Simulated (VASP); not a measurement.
# Electron bands of Ti₂InC

Ti₂InC (space group P6₃/mmc, No. 194); a = 3.136 Å and c = 14.131 Å. The bands below were calculated in VASP with the r²SCAN functional (11 × 11 × 3 k-points). Dots are the computed points. Zero is the Fermi level.

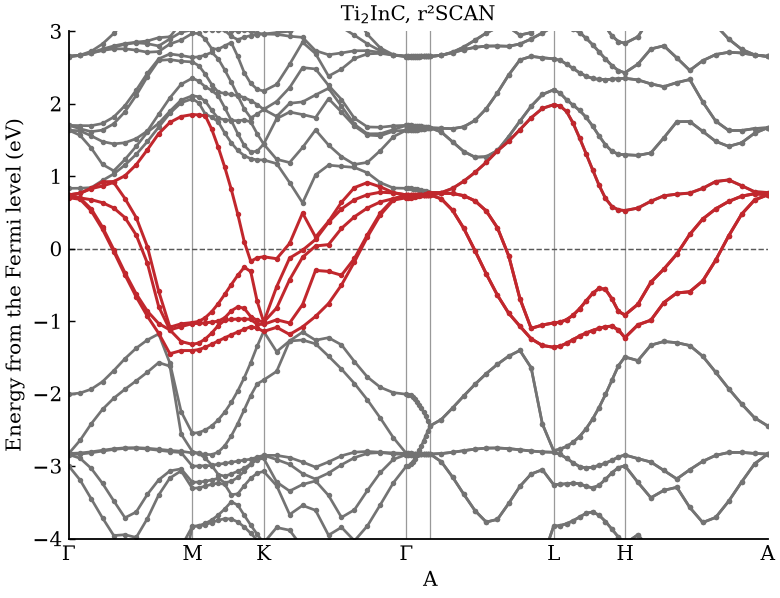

There is no gap: five bands pass through the Fermi level on the path. The lowest of them runs from −1.45 eV between M and Γ (about 18 % of the way from M) to 0.74 eV at A. Another, higher up, runs from −1.36 eV at L to 0.74 eV at Γ and A. No spin–orbit coupling is included, which for In changes the bands noticeably. Whether Ti₂InC takes this structure at room conditions isn't tested here.

Run time: 2.5 min on 8 MPI ranks of Intel Xeon 6975P-C (Granite Rapids), shared host (VASP, SCF and bands, r2SCAN, Ti2InC, 8 atoms, k-mesh 11×11×3, cutoff 520 eV).
